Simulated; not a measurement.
# BrH2OSb: single points with varied inputs

Aim: run BrH2OSb under a spread of inputs, and see what each costs and gives.

The runs use an electronic-structure code, Gaussian basis; the settings change from run to run.

### 1 The molecule

The structure was relaxed beforehand with PBE0-D4 in a triple-zeta def2 set. Sb takes a core potential in def2 sets; no spin-orbit term is included.

SMILES `[OH][SbH][Br]`, 5 atoms, charge 0, spin multiplicity 1.

Atoms are counted from 1 here; the program's logs count them from 0.

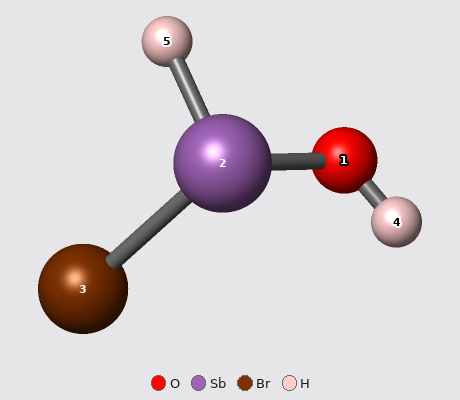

The structure; oxygen red, antimony purple, bromine brown, hydrogen pink; atoms are numbered from 1 in the order of the file.

### 2 wB97X/def2-SVP

Options: charge -1, multiplicity 2, atoms shaken by 0.15 Å, a point charge of 2.00 e beside it, high accuracy.

The input, in.yaml:

```yaml
crystal:
  periodic: [false, false, false]
  atoms:
    - {symbol: O, position_ang: [-1.312004, 0.483509, -0.150392]}
    - {symbol: Sb, position_ang: [0.754482, 0.264433, -0.348200]}
    - {symbol: Br, position_ang: [1.227378, -1.976852, 0.644541]}
    - {symbol: H, position_ang: [-1.515262, 0.194855, -1.262926]}
    - {symbol: H, position_ang: [0.905162, 1.038471, 0.774179]}
basis:
  gaussian: {orbitals: def2-SVP, point_charges: [{charge: 2.00, position_ang: [5.610, 0.134, 0.756]}]}
total_charge: -1
magnetization: {spin_polarized: true, initial_magnetization: 1}
hamiltonian: {xc: {name: wB97X}}
accuracy: high
```

Command:

```
> dft run in.yaml --threads 2 --pin off --events-out ev --progress --plain --max-ram 4352MiB
```

What it wrote:

```text
Functional definition: wB97X
  name "wB97X"
  cite "Chai & Head-Gordon, J. Chem. Phys. 128, 084106 (2008) doi:10.1063/1.2834918"
  cite "Becke, J. Chem. Phys. 107, 8554 (1997) doi:10.1063/1.475007"
  parameter omega = 0.3/bohr
  parameter cx = 0.157706
  parameter cx1 = 0.726479
  parameter cx2 = 1.04760
  parameter cx3 = -5.70635
  parameter cx4 = 13.2794
  parameter css1 = -4.33879
  parameter css2 = 18.2308
  parameter css3 = -31.7430
  parameter css4 = 17.2901
  parameter cos1 = 2.37031
  parameter cos2 = -11.3995
  parameter cos3 = 6.58405
  parameter cos4 = -3.78132
  # The coefficients of nought are those of the uniform gas.
  exchange = spin_sum(e_x_unif_sr(omega)*poly(b97_u_x, 1 - cx, cx1, cx2, cx3, cx4)) + cx*exact_x_sr(omega)
      + exact_x_lr(omega)
  correlation = spin_sum(e_c_pw_same_spin*poly(b97_u_same, 1, css1, css2, css3, css4))
      + integral(e_c_pw_opposite_spin*poly(b97_u_opposite, 1, cos1, cos2, cos3, cos4))
1712 factors; integrals over basis functions are off by at most 4.7e-9 eV
313 factors; integrals over basis functions are off by at most 2.3e-9 eV
mean field evaluation 1: about -78657.5520 eV, gradient 1.6e1 eV
mean field evaluation 2: about -78657.8692 eV, gradient 1.6e1 eV
mean field evaluation 4: about -78658.7425 eV, gradient 8.0e-1 eV
mean field evaluation 8: about -78658.8097 eV, gradient 1.4e-1 eV
mean field evaluation 16: about -78658.8128 eV, gradient 1.6e-2 eV
mean field evaluation 32: about -78658.8129 eV, gradient 3.4e-6 eV
mean field -78658.81287198 eV, -2890.6580561870 hartree, gradient 9.5e-8 eV, S^2 0.758491; 2 other end points of the search recorded, 0 dependent functions left out
reference -78658.81286998 eV, -2890.6580561136 hartree; 35, 34 occupied and 47, 48 virtual orbitals, 1712 factors
Total energy: -78658.81286998 eV, -2890.6580561136 hartree
```

Wall time 54 s (2 threads of Arm Neoverse V2, shared host); peak memory 0.87 GiB.

⟨S²⟩ 0.758.

### 3 RPBE/def2-mTZVP

This run has charge +1, multiplicity 2, high accuracy, the search for lower states set to full.

The input, in.yaml:

```yaml
crystal:
  periodic: [false, false, false]
  atoms:
    - {symbol: O, position_ang: [-1.171906, 0.459010, -0.218086]}
    - {symbol: Sb, position_ang: [0.749712, 0.230626, -0.501709]}
    - {symbol: Br, position_ang: [1.086023, -1.961919, 0.692933]}
    - {symbol: H, position_ang: [-1.685445, 0.039679, -0.914372]}
    - {symbol: H, position_ang: [1.071516, 1.158904, 0.899834]}
basis:
  gaussian: {orbitals: def2-mTZVP}
total_charge: 1
magnetization: {spin_polarized: true, initial_magnetization: 1}
hamiltonian: {xc: {name: RPBE}}
accuracy: high
scf: {lower_state_search: full}
output: {forces: true}
```

The command is unchanged.

What it wrote:

```text
Functional definition: RPBE
  name "RPBE"
  cite "Hammer, Hansen & Nørskov, Phys. Rev. B 59, 7413 (1999) doi:10.1103/PhysRevB.59.7413"
  cite "Perdew, Burke & Ernzerhof, Phys. Rev. Lett. 77, 3865 (1996) doi:10.1103/PhysRevLett.77.3865"
  parameter kappa = 0.804
  parameter beta = 0.06672455060314922
  exchange = rpbe_x(kappa = kappa, mu = beta*pi^2/3)
  correlation = pbe_c(beta = beta)
1959 factors; integrals over basis functions are off by at most 4.6e-9 eV
mean field evaluation 1: about -78635.7759 eV, gradient 7.0e1 eV
mean field evaluation 2: about -78635.7699 eV, gradient 7.0e1 eV
mean field evaluation 4: about -78638.3957 eV, gradient 4.8e1 eV
mean field evaluation 8: about -78653.3930 eV, gradient 4.4e0 eV
mean field evaluation 16: about -78653.5506 eV, gradient 2.2e-3 eV
mean field evaluation 32: about -78651.2798 eV, gradient 1.1e1 eV
mean field evaluation 64: about -78604.1804 eV, gradient 3.3e1 eV
mean field evaluation 96: about -78653.5506 eV, gradient 5.0e-3 eV
mean field evaluation 128: about -78653.5506 eV, gradient 1.3e-4 eV
mean field evaluation 160: about -78653.5506 eV, gradient 3.0e-6 eV
mean field evaluation 192: about -78653.5506 eV, gradient 1.3e-6 eV
mean field evaluation 224: about -78653.5506 eV, gradient 1.0e-7 eV
mean field evaluation 256: about -78653.5506 eV, gradient 2.5e-8 eV
mean field -78653.55056361 eV, -2890.4646699212 hartree, gradient 4.4e-8 eV, S^2 0.753054; 11 other end points of the search recorded, 0 dependent functions left out
the calculation of the forces begins
reference -78653.55056707 eV, -2890.4646700483 hartree; 34, 33 occupied and 68, 69 virtual orbitals, 1959 factors
Total energy: -78653.55056707 eV, -2890.4646700483 hartree
Atom 0 at    -1.171906     0.459010    -0.218086 Å, force     0.343058     0.549157     0.155125 eV/Å
Atom 1 at     0.749712     0.230626    -0.501709 Å, force     0.074011    -0.165145     0.339327 eV/Å
Atom 2 at     1.086023    -1.961919     0.692933 Å, force     0.198621    -0.217082    -0.090062 eV/Å
Atom 3 at    -1.685445     0.039679    -0.914372 Å, force    -0.939999    -0.473492    -0.593236 eV/Å
Atom 4 at     1.071516     1.158904     0.899834 Å, force     0.324309     0.306563     0.188846 eV/Å
Dipole moment:     0.004725     0.334141    -0.436985 e Å
```

Wall time 29 s (2 threads of Arm Neoverse V2, shared host).

Largest force 1.208 eV/Å, ⟨S²⟩ 0.753.

### 4 wB97M-V/def2-mTZVPP

Set apart from the defaults: high accuracy.

Edit in.yaml of step 3 so:

```diff
@@ -9,8 +9,4 @@
 basis:
-  gaussian: {orbitals: def2-mTZVP}
-total_charge: 1
-magnetization: {spin_polarized: true, initial_magnetization: 1}
-hamiltonian: {xc: {name: RPBE}}
+  gaussian: {orbitals: def2-mTZVPP}
+hamiltonian: {xc: {name: wB97M-V}}
 accuracy: high
-scf: {lower_state_search: full}
-output: {forces: true}
```

The command is unchanged.

What it wrote:

```text
Functional definition: wB97M-V
  name "wB97M-V"
  cite "Mardirossian & Head-Gordon, J. Chem. Phys. 144, 214110 (2016) doi:10.1063/1.4952647"
  cite "Becke, J. Chem. Phys. 107, 8554 (1997) doi:10.1063/1.475007"
  cite "Vydrov & Van Voorhis, J. Chem. Phys. 133, 244103 (2010) doi:10.1063/1.3521275"
  # Of w^i u^j: cxij and so on, Table III.
  parameter omega = 0.3/bohr
  parameter cx = 0.15
  parameter cx01 = 1.007
  parameter cx10 = 0.259
  parameter css00 = 0.443
  parameter css04 = -1.437
  parameter css10 = -4.535
  parameter css20 = -3.390
  parameter css43 = 4.278
  parameter cos00 = 1.000
  parameter cos10 = 1.358
  parameter cos20 = 2.924
  parameter cos21 = -8.812
  parameter cos60 = -1.390
  parameter cos61 = 9.142
  parameter b = 6.0
  parameter c = 0.01
  gx(w, u) = 1 - cx + cx01*u + cx10*w
  gss(w, u) = css00 + css04*u^4 + css10*w + css20*w^2 + css43*w^4*u^3
  gos(w, u) = cos00 + cos10*w + (cos20 + cos21*u)*w^2 + (cos60 + cos61*u)*w^6
  exchange = spin_sum(e_x_unif_sr(omega)*gx(b97_w, b97_u_x)) + cx*exact_x_sr(omega) + exact_x_lr(omega)
  correlation = spin_sum(e_c_pw_mod_same_spin*gss(b97_w, b97_u_same))
      + integral(e_c_pw_mod_opposite_spin*gos(b97_w_opposite, b97_u_opposite)) + vv10(b, c)
2057 factors; integrals over basis functions are off by at most 7.0e-9 eV
379 factors; integrals over basis functions are off by at most 1.8e-9 eV
mean field evaluation 1: about -78655.7695 eV, gradient 4.8e1 eV
mean field evaluation 2: about -78651.8127 eV, gradient 6.9e1 eV
mean field evaluation 4: about -78659.8661 eV, gradient 1.9e0 eV
mean field evaluation 8: about -78659.9292 eV, gradient 1.3e-1 eV
mean field evaluation 16: about -78659.9294 eV, gradient 1.1e-4 eV
mean field -78659.92936132 eV, -2890.6990864134 hartree, gradient 7.5e-8 eV, S^2 0.000000; 0 other end points of the search recorded, 0 dependent functions left out
reference -78659.92936564 eV, -2890.6990865723 hartree; 34, 34 occupied and 72, 72 virtual orbitals, 2057 factors
Total energy: -78659.92936564 eV, -2890.6990865723 hartree
```

It took 43 s on 2 threads of Arm Neoverse V2, shared host; peak memory 0.73 GiB.

### 5 PBE-QIDH/STO-3G

Set apart from the defaults: multiplicity 3.

Edit in.yaml of step 4 so:

```diff
@@ -9,4 +9,5 @@
 basis:
-  gaussian: {orbitals: def2-mTZVPP}
-hamiltonian: {xc: {name: wB97M-V}}
-accuracy: high
+  gaussian: {orbitals: STO-3G}
+magnetization: {spin_polarized: true, initial_magnetization: 2}
+hamiltonian: {xc: {name: PBE-QIDH}}
+output: {forces: true}
```

The command is unchanged.

What it wrote:

```text
Functional definition: PBE-QIDH
  name "PBE-QIDH"
  cite "Brémond, Sancho-García, Pérez-Jiménez & Adamo, J. Chem. Phys. 141, 031101 (2014) doi:10.1063/1.4890314"
  cite "Perdew, Burke & Ernzerhof, Phys. Rev. Lett. 77, 3865 (1996) doi:10.1103/PhysRevLett.77.3865"
  parameter a = 3^(-1/3)
  parameter c = 1/3
  exchange = (1 - a)*pbe_x + a*exact_x
  correlation = (1 - c)*pbe_c + c*(mp2_os + mp2_ss)
557 factors; integrals over basis functions are off by at most 3.3e-5 eV
mean field evaluation 1: about -241457.8534 eV, gradient 1.1e1 eV
mean field evaluation 2: about -241457.9040 eV, gradient 1.1e1 eV
mean field evaluation 4: about -241459.3139 eV, gradient 1.7e0 eV
mean field evaluation 8: about -241459.3873 eV, gradient 1.7e-1 eV
mean field evaluation 16: about -241459.3897 eV, gradient 2.0e-3 eV
mean field evaluation 32: about -241459.2655 eV, gradient 1.1e0 eV
mean field -241459.38974262 eV, -8873.4689059887 hartree, gradient 2.9e-6 eV, S^2 2.008838; 2 other end points of the search recorded, 0 dependent functions left out
28 core orbitals not correlated: weight in the atoms' cores, before any rotation towards them, 1.000 or more for the frozen orbitals, at most 0.000 for the correlated occupied ones
reference -241459.38974815 eV, -8873.4689061917 hartree; 21, 19 occupied and 3, 5 virtual orbitals, 557 factors
second order -2.34909186 eV of doubles, -0.00000000 eV of singles
the calculation of the forces begins
Total energy: -241460.17277877 eV, -8873.4976820362 hartree
Atom 0 at    -1.171906     0.459010    -0.218086 Å, force     0.620093     1.317102     2.091468 eV/Å
Atom 1 at     0.749712     0.230626    -0.501709 Å, force    -0.035616     4.984346    -1.363420 eV/Å
Atom 2 at     1.086023    -1.961919     0.692933 Å, force     0.465150    -3.988575     2.252315 eV/Å
Atom 3 at    -1.685445     0.039679    -0.914372 Å, force    -1.288408    -1.525627    -2.110481 eV/Å
Atom 4 at     1.071516     1.158904     0.899834 Å, force     0.238780    -0.787246    -0.869882 eV/Å
Dipole moment:    -0.138335     0.351723    -0.470447 e Å
```

Wall time 5.5 s (2 threads of Arm Neoverse V2, shared host).

Largest force 5.168 eV/Å, dipole 2.90 D, ⟨S²⟩ 2.009.

### 6 B97/def2-SVP

Set apart from the defaults: the search for lower states set to light.

Edit in.yaml of step 5 so:

```diff
@@ -9,5 +9,5 @@
 basis:
-  gaussian: {orbitals: STO-3G}
-magnetization: {spin_polarized: true, initial_magnetization: 2}
-hamiltonian: {xc: {name: PBE-QIDH}}
+  gaussian: {orbitals: def2-SVP}
+hamiltonian: {xc: {name: B97}}
+scf: {lower_state_search: light}
 output: {forces: true}
```

The command is unchanged.

What it wrote:

```text
Functional definition: B97
  name "B97"
  cite "Becke, J. Chem. Phys. 107, 8554 (1997) doi:10.1063/1.475007"
  parameter cx = 0.1943
  parameter cx0 = 0.8094
  parameter cx1 = 0.5073
  parameter cx2 = 0.7481
  parameter css0 = 0.1737
  parameter css1 = 2.3487
  parameter css2 = -2.4868
  parameter cos0 = 0.9454
  parameter cos1 = 0.7471
  parameter cos2 = -4.5961
  exchange = spin_sum(e_x_unif_s*poly(b97_u_x, cx0, cx1, cx2)) + cx*exact_x
  correlation = spin_sum(e_c_pw_same_spin*poly(b97_u_same, css0, css1, css2))
      + integral(e_c_pw_opposite_spin*poly(b97_u_opposite, cos0, cos1, cos2))
869 factors; integrals over basis functions are off by at most 4.9e-4 eV
mean field evaluation 1: about -78645.8743 eV, gradient 5.1e1 eV
mean field evaluation 2: about -78595.8643 eV, gradient 1.5e2 eV
mean field evaluation 4: about -78650.6380 eV, gradient 1.0e1 eV
mean field evaluation 8: about -78650.9552 eV, gradient 4.4e-1 eV
mean field evaluation 16: about -78650.9558 eV, gradient 8.6e-5 eV
mean field -78650.95584827 eV, -2890.3693158915 hartree, gradient 8.6e-5 eV, S^2 0.000000; 0 other end points of the search recorded, 0 dependent functions left out
the calculation of the forces begins
reference -78650.95586636 eV, -2890.3693165560 hartree; 34, 34 occupied and 48, 48 virtual orbitals, 869 factors
Total energy: -78650.95586636 eV, -2890.3693165560 hartree
Atom 0 at    -1.171906     0.459010    -0.218086 Å, force    -0.795220     0.297091     0.338975 eV/Å
Atom 1 at     0.749712     0.230626    -0.501709 Å, force     0.793809     0.170430    -0.457337 eV/Å
Atom 2 at     1.086023    -1.961919     0.692933 Å, force     0.110074    -0.437313     0.218318 eV/Å
Atom 3 at    -1.685445     0.039679    -0.914372 Å, force    -0.158418    -0.138256    -0.236198 eV/Å
Atom 4 at     1.071516     1.158904     0.899834 Å, force     0.049755     0.108049     0.136243 eV/Å
Dipole moment:     0.034305     0.289341    -0.518312 e Å
```

Wall time 4.2 s (2 threads of Arm Neoverse V2, shared host).

Largest force 0.932 eV/Å, dipole 2.86 D.

(Part 1 of 2 ends here.)
